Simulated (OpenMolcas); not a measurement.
**OH (SMILES [OH]): a chain of runs**

Aim: the energy (UHF/3-21G), then the energy (CASSCF(3,3)/3-21G), then the energy (CASPT2(3,3)/3-21G), then the energy (SC-NEVPT2(3,3)/3-21G), then a single-point energy (MRCI(3,3)/3-21G) of OH. 

Program for the calculation: OpenMolcas 26.06.

**What is known from experiment.**

The best established values for the free radical concern the A ²Σ⁺–X ²Π transition. Comb-referenced laser-induced fluorescence on a cold molecular beam puts the v = 0 origin of A at 971954529.2 MHz for ¹⁶OH and at 973940524.8 MHz for ¹⁶OD, the latter with errors of 0.021 and 0.062 MHz [1]. These are origins of an effective Hamiltonian written in N². The stretch is softer in A than in X, so zero-point energy lowers the origin by roughly 280 cm⁻¹ in OH and 200 cm⁻¹ in OD relative to the difference between the potential minima.

For OD, a fit to earlier term values gives 32528.873 cm⁻¹, counted from the lowest X level [2]. This is about 42 cm⁻¹ above the beam value because the zero of energy differs.

The rotational constants of A (v = 0) are 508601.5809 ± 0.0053 MHz for OH and 271124.841 ± 0.013 MHz for OD [1]. For X (v = 0), a global fit from earlier work gives 555661.4693 and 296158.6891 MHz [1], while another set based on earlier data has 18.5504 and 9.8831 cm⁻¹ [2]. The two OH values differ by about 0.016 cm⁻¹, probably through the form of the Hamiltonian. The spin-orbit constant of X in OH, also from earlier data, is −139.0746 cm⁻¹ [2].

Hyperfine constants of A (v = 0) come from fits that join the beam lines to earlier splittings. For the proton, b_F is 772.077 ± 0.026 MHz and c is 161.732 ± 0.068 MHz; for the deuteron they are 118.468 ± 0.020 and 24.863 ± 0.056 MHz, with eQq₀ = 0.277 ± 0.026 MHz [1]. The ratios of H to D, near 6.5, are those expected from the nuclear moments.

The D ²Σ⁻ state was measured by vacuum-ultraviolet Fourier-transform absorption in discharges through water vapour and helium. Counted from the lowest X level, its v = 0 and v = 1 origins are 81798.3457 ± 0.0084 and 84361.745 ± 0.033 cm⁻¹ in OH, and 81904.8700 ± 0.0092 and 83813.5024 ± 0.0059 cm⁻¹ in OD [2]. The vibrational intervals are thus 2563.40 and 1908.63 cm⁻¹. In OD, B is 8.22893 ± 0.00045 cm⁻¹ for v = 0 and 8.0568 ± 0.0059 cm⁻¹ for v = 1 [2].

Matrix values are less direct. The OH stretch lies at 3548.5 cm⁻¹ in irradiated, carbon-doped solid argon at 10 K [4]. A harmonic frequency for the free radical should be roughly 190 cm⁻¹ higher, mostly through anharmonicity, with some 20 cm⁻¹ due to the matrix. In solid neon at 7 K, OH from photolysed trace water shows sharp lines at 308 and 283 nm [3], which match the 0–0 and 1–0 bands of A–X.

The most doubtful value for structural comparison is B = 15.201 ± 0.014 cm⁻¹ for D (v = 0) in OH, a locally perturbed level fitted with higher-order terms [2]. It is about two per cent below what mass scaling from OD gives.

Sources

[1] "Precision spectra of $A\, ^2\Sigma^+,v'=0 \leftarrow X\, ^2\Pi_{3/2},v''=0,J''=3/2$ transitions in $^{16}$OH and $^{16}$OD" (2018, arXiv:1805.10194)
[2] "High-resolution one-photon absorption spectroscopy of the $D\,{}^2\Sigma^- \leftarrow X\,{}^2\Pi$ system of radical OH and OD" (2017, arXiv:1709.02509)
[3] "Can neutral and ionized PAHs be carriers of the UV extinction bump and the diffuse interstellar bands?" (2011, arXiv:1108.2972)
[4] "Laboratory experiments on the low temperature formation of carbonaceous grains in the ISM" (2017, arXiv:1710.08445)

The runs below aren't set against these values.

## Step 1: The molecule

The species is OH (2 atoms), meant as a doublet with charge 0. As SMILES, `[OH]`. The O1–H2 distance was set to 1.460 Å, away from the relaxed value.

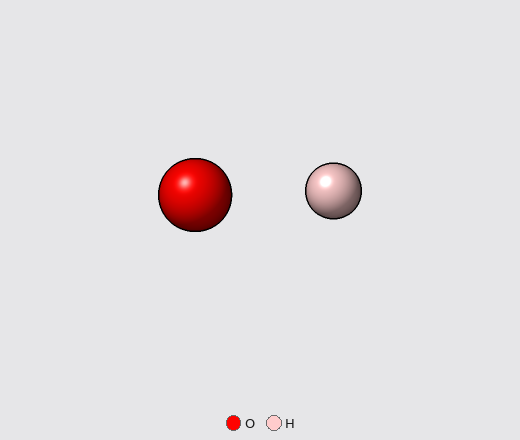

The structure, seen from a chosen angle (oxygen red, hydrogen pink).

## Step 2: A single-point energy at UHF/3-21G (run 1)

Input file struct.xyz:

```xyz
2

O      0.831754    -0.266298     0.429097
H     -0.415880     0.133150    -0.214550
```

Input file step1.inp:

```
* HO Hartree-Fock
>>> EXPORT MOLCAS_PRINT=2
&gateway
baslib=$CurrDir
coord=struct.xyz
basis=3-21G
group=NoSym
&seward
&scf
uhf
spin=2
scramble=0.25
prorbitals=1 1
```

The basis set 3-21G is read from a file made from the Basis Set Exchange's data (not shown).

On the command line:

```console
$ export MOLCAS_MEM=1860
$ pymolcas step1.inp > step1.log
```

Log (excerpt; [...] marks lines left out):

```text
--- Start Module: gateway ---
[...]
--- Stop Module: gateway /rc=_RC_ALL_IS_WELL_ ---
--- Start Module: seward ---
[...]
      Basis functions           11
--- Stop Module: seward /rc=_RC_ALL_IS_WELL_ ---
--- Start Module: scf ---
[...]
       Convergence after  50 Iterations
[...]
::    Total SCF energy                                -74.8839695361
[...]
      Total spin, S                                     0.6187935150
[...]
      Total electronic charge=    9.000000
      Total            charge=   -0.000000
[...]
      Dipole Moment (debye):
      Origin of the operator (angstrom)=    0.7578   -0.2426    0.3909
                   X= -1.1354E+00               Y=  3.6351E-01               Z= -5.8572E-01           Total=  1.3283E+00
      Quadrupole Moment (debye*angstrom):
[...]
--- Stop Module: scf /rc=_RC_ALL_IS_WELL_ ---
[...]
```

Run time: 1.4 s. Hardware: 1 thread of Intel Xeon 6975P-C (Granite Rapids), shared host; peak memory 0.37 GiB.

## Step 3: A single-point energy at CASSCF(3,3)/3-21G (run 2)

struct.xyz is that of step 2.

Input file step2.input:

```
&GATEWAY
  BasLib
  $CurrDir
  Coord
  struct.xyz
  Basis
  3-21G
  Group
  NoSym

&SEWARD

&RASSCF
  FileOrb
  $CurrDir/step1.UnaOrb
  Spin
  2
  Nactel
  3 0 0
  Inactive
  3
  Ras2
  3
  OrbListing
  Nothing
```

The basis set 3-21G is read from a file made from the Basis Set Exchange's data (not shown).

On the command line:

```console
$ export MOLCAS_MEM=1860
$ pymolcas step2.input > step2.log
```

Log (excerpt; [...] marks lines left out):

```text
--- Start Module: gateway ---
[...]
--- Stop Module: gateway /rc=_RC_ALL_IS_WELL_ ---
--- Start Module: seward ---
[...]
      Basis functions           11
--- Stop Module: seward /rc=_RC_ALL_IS_WELL_ ---
--- Start Module: rasscf ---
[...]
      Number of active orbitals                  3
[...]
      Spin quantum number                      0.5
[...]
      Active orbitals                            3
[...]
      Number of CSFs                             8
[...]
      Number of root(s) required                 1
[...]
      Convergence after 10 iterations
[...]
      printout of CI-coefficients larger than  0.05 for root  1
      energy=     -74.946210
      conf/sym  111     Coeff  Weight
             1  2u0  -0.95288 0.90797
             4  udu  -0.11743 0.01379
             6  uud  -0.06780 0.00460
             8  0u2  -0.27137 0.07364
      Natural orbitals and occupation numbers for root  1
      sym 1:   1.834333   1.000000   0.165667
      ************************************************************************************************************************
      *                                                    Final results                                                     *
[...]
::    RASSCF root number  1 Total energy:    -74.94621015
[...]
      Total electronic charge=    9.000000
      Total            charge=   -0.000000
[...]
      Dipole Moment (debye):
      Origin of the operator (angstrom)=    0.7578   -0.2426    0.3909
                   X= -9.1859E-01               Y=  2.9410E-01               Z= -4.7389E-01           Total=  1.0747E+00
      Quadrupole Moment (debye*angstrom):
[...]
--- Stop Module: rasscf /rc=_RC_ALL_IS_WELL_ ---
[...]
```

It took 1 s on 1 thread of Intel Xeon 6975P-C (Granite Rapids), shared host; peak memory 0.37 GiB.

## Step 4: The energy at CASPT2(3,3)/3-21G (run 3)

struct.xyz is that of step 3.

Input file step3.inp:

```
&GATEWAY
 BasLib=$CurrDir
 Coord=struct.xyz
 Basis=3-21G
 Group=NoSym

&SEWARD

&RASSCF
 FileOrb=$CurrDir/step2.RasOrb
 Spin=2
 Nactel=3 0 0
 Inactive=3
 Ras2=3
 OrbListing=Nothing

&CASPT2
 Imaginary=0.1
 Frozen=1
```

The basis set 3-21G is read from a file made from the Basis Set Exchange's data (not shown).

On the command line:

```console
$ export MOLCAS_MEM=1860
$ pymolcas step3.inp > step3.log
```

Log (excerpt; [...] marks lines left out):

```text
--- Start Module: gateway ---
[...]
--- Stop Module: gateway /rc=_RC_ALL_IS_WELL_ ---
[...]
      Basis functions           11
[...]
--- Start Module: rasscf ---
[...]
      Number of active orbitals                  3
[...]
      Spin quantum number                      0.5
[...]
      Active orbitals                            3
[...]
      Number of CSFs                             8
[...]
      Number of root(s) required                 1
[...]
      Convergence after  4 iterations
[...]
      printout of CI-coefficients larger than  0.05 for root  1
      energy=     -74.946210
      conf/sym  111     Coeff  Weight
             1  2u0  -0.95288 0.90797
             4  udu  -0.11742 0.01379
             6  uud  -0.06780 0.00460
             8  0u2  -0.27137 0.07364
      Natural orbitals and occupation numbers for root  1
      sym 1:   1.834334   1.000000   0.165666
      ************************************************************************************************************************
      *                                                    Final results                                                     *
[...]
::    RASSCF root number  1 Total energy:    -74.94621015
[...]
      Total electronic charge=    9.000000
      Total            charge=   -0.000000
[...]
      Dipole Moment (debye):
      Origin of the operator (angstrom)=    0.7578   -0.2426    0.3909
                   X= -9.1860E-01               Y=  2.9410E-01               Z= -4.7390E-01           Total=  1.0747E+00
      Quadrupole Moment (debye*angstrom):
[...]
--- Stop Module: rasscf /rc=_RC_ALL_IS_WELL_ ---
--- Start Module: caspt2 ---
[...]
 ###    WARNING: User changed nr of frozen orbitals.                         ###
 ###############################################################################
[...]
      E2 (Variational):          -0.0610391336
      Total energy:             -75.0072492833
[...]
      Reference weight:           0.98663
[...]
::    CASPT2 Root  1     Total energy:    -75.00724928
[...]
--- Stop Module: caspt2 /rc=_RC_ALL_IS_WELL_ ---
[...]
```

It took 1 s on 1 thread of Intel Xeon 6975P-C (Granite Rapids), shared host; peak memory 0.37 GiB.

## Step 5: A single-point energy at SC-NEVPT2(3,3)/3-21G (run 4)

struct.xyz is that of step 4.

Input file step4.input:

```
* HO NEVPT2
&GATEWAY
BasLib = $CurrDir
Coord = struct.xyz
Basis = 3-21G
Group = NoSym
&SEWARD
&RASSCF
FileOrb = $CurrDir/step2.RasOrb
Spin = 2
Nactel = 3 0 0
Inactive = 3
Ras2 = 3
OrbListing = Nothing
&CASPT2
SC-NEVPT2
Frozen = 1
```

The basis set 3-21G is read from a file made from the Basis Set Exchange's data (not shown).

On the command line:

```console
$ export MOLCAS_MEM=1860
$ pymolcas step4.input > step4.log
```

Log (excerpt; [...] marks lines left out):

```text
--- Start Module: gateway ---
[...]
--- Stop Module: gateway /rc=_RC_ALL_IS_WELL_ ---
[...]
      Basis functions           11
[...]
--- Start Module: rasscf ---
[...]
      Number of active orbitals                  3
[...]
      Spin quantum number                      0.5
[...]
      Active orbitals                            3
[...]
      Number of CSFs                             8
[...]
      Number of root(s) required                 1
[...]
      Convergence after  4 iterations
[...]
      printout of CI-coefficients larger than  0.05 for root  1
      energy=     -74.946210
      conf/sym  111     Coeff  Weight
             1  2u0  -0.95288 0.90797
             4  udu  -0.11742 0.01379
             6  uud  -0.06780 0.00460
             8  0u2  -0.27137 0.07364
      Natural orbitals and occupation numbers for root  1
      sym 1:   1.834334   1.000000   0.165666
      ************************************************************************************************************************
      *                                                    Final results                                                     *
[...]
::    RASSCF root number  1 Total energy:    -74.94621015
[...]
      Total electronic charge=    9.000000
      Total            charge=   -0.000000
[...]
      Dipole Moment (debye):
      Origin of the operator (angstrom)=    0.7578   -0.2426    0.3909
                   X= -9.1860E-01               Y=  2.9410E-01               Z= -4.7390E-01           Total=  1.0747E+00
      Quadrupole Moment (debye*angstrom):
[...]
--- Stop Module: rasscf /rc=_RC_ALL_IS_WELL_ ---
--- Start Module: caspt2 ---
[...]
 ###    WARNING: User changed nr of frozen orbitals.                         ###
 ###############################################################################
[...]
      E2 (Variational):          -0.0599861916
[...]
      E2 (Variational):          -0.0598709146
      Total energy:             -75.0060810643
[...]
      Reference weight:           0.98716
[...]
::    SC-NEVPT2 Root  1     Total energy:    -75.00608106
[...]
--- Stop Module: caspt2 /rc=_RC_ALL_IS_WELL_ ---
[...]
```

Run time: 1 s. Hardware: 1 thread of Intel Xeon 6975P-C (Granite Rapids), shared host; peak memory 0.37 GiB.

## Step 6: The energy at MRCI(3,3)/3-21G (run 5)

struct.xyz is that of step 5.

Input file step5.input:

```
* HO MRCI
>>> EXPORT MOLCAS_PRINT=2

&GATEWAY
  BASLIB=$CurrDir
  COORD=struct.xyz
  BASIS=3-21G
  GROUP=NoSym

&SEWARD

&RASSCF
  FILEORB=$CurrDir/step2.RasOrb
  SPIN=2
  NACTEL=3 0 0
  INACTIVE=3
  RAS2=3
  ORBLISTING=Nothing

&MOTRA
  LUMORB
  FROZEN=1

&GUGA
  ELECTRONS=7
  SPIN=2
  INACTIVE=2
  ACTIVE=3
  CIALL=1

&MRCI
  SDCI
```

The basis set 3-21G is read from a file made from the Basis Set Exchange's data (not shown).

On the command line:

```console
$ export MOLCAS_MEM=1860
$ pymolcas step5.input > step5.log
```

Log (excerpt; [...] marks lines left out):

```text
--- Start Module: gateway ---
[...]
--- Stop Module: gateway /rc=_RC_ALL_IS_WELL_ ---
[...]
      Basis functions           11
[...]
      Number of active orbitals                  3
[...]
      Spin quantum number                      0.5
[...]
      Active orbitals                            3
[...]
      Number of CSFs                             8
[...]
      Number of root(s) required                 1
[...]
      Convergence after  4 iterations
[...]
      printout of CI-coefficients larger than  0.05 for root  1
      energy=     -74.946210
      conf/sym  111     Coeff  Weight
             1  2u0  -0.95288 0.90797
             4  udu  -0.11742 0.01379
             6  uud  -0.06780 0.00460
             8  0u2  -0.27137 0.07364
      Natural orbitals and occupation numbers for root  1
      sym 1:   1.834334   1.000000   0.165666
      ************************************************************************************************************************
      *                                                    Final results                                                     *
[...]
::    RASSCF root number  1 Total energy:    -74.94621015
[...]
      Dipole Moment (debye):
      Origin of the operator (angstrom)=    0.7578   -0.2426    0.3909
                   X= -9.1860E-01               Y=  2.9410E-01               Z= -4.7390E-01           Total=  1.0747E+00
      Quadrupole Moment (debye*angstrom):
[...]
      *** WARNING: Default frozen orbitals is overwritten by user input.
      *** Default values:   1
[...]
--- Start Module: guga ---
[...]
--- Stop Module: guga /rc=_RC_ALL_IS_WELL_ ---
--- Start Module: mrci ---
[...]
       (But an ACPF correction will be computed)
       USE THE DEFAULT ACPF G-VALUE GFAC=  0.28571428571428570
[...]
                      CI ENERGY:   -75.01166458
[...]
                ACPF CORRECTION:    -0.00074269
[...]
      Total electronic charge=    9.000000
      Total            charge=   -0.000000
[...]
     ACPF CORRECTION:     -0.00074269
[...]
  CI State   1     Total energy:    -75.01166458     QDav:     -0.00104450     QACPF:     -0.00074269
[...]
--- Stop Module: mrci /rc=_RC_ALL_IS_WELL_ ---
[...]
```

Wall time 1.1 s (1 thread of Intel Xeon 6975P-C (Granite Rapids), shared host); peak memory 0.37 GiB.

## Step 7: Summary of results

| quantity | value |
| --- | --- |
| run 1, UHF/3-21G: total energy | -74.88397 Eh |
| run 1, UHF/3-21G: dipole moment | 1.33 D |
| run 1, UHF/3-21G: HOMO energy (highest over α and β) | -13.74 eV |
| run 1, UHF/3-21G: LUMO energy (lowest over α and β) | 3.52 eV |
| run 1, UHF/3-21G: ⟨S²⟩ | 1.002 |
| run 2, CASSCF(3,3)/3-21G: total energy | -74.94621 Eh |
| run 2, CASSCF(3,3)/3-21G: dipole moment (CASSCF density) | 1.07 D |
| run 3, CASPT2(3,3)/3-21G: total energy | -75.00725 Eh |
| run 3, CASPT2(3,3)/3-21G: dipole moment (CASSCF density) | 1.07 D |
| run 4, SC-NEVPT2(3,3)/3-21G: total energy | -75.00608 Eh |
| run 4, SC-NEVPT2(3,3)/3-21G: dipole moment (CASSCF density) | 1.07 D |
| run 5, MRCI(3,3)/3-21G: total energy | -75.01166 Eh |
| run 5, MRCI(3,3)/3-21G: dipole moment (CASSCF density) | 1.07 D |

In words: ⟨S²⟩ (run 1, UHF/3-21G) is 1.00 where a pure doublet has 0.75: the reference is spin-contaminated. The run (run 1, UHF/3-21G) may have ended on a state above the lowest.
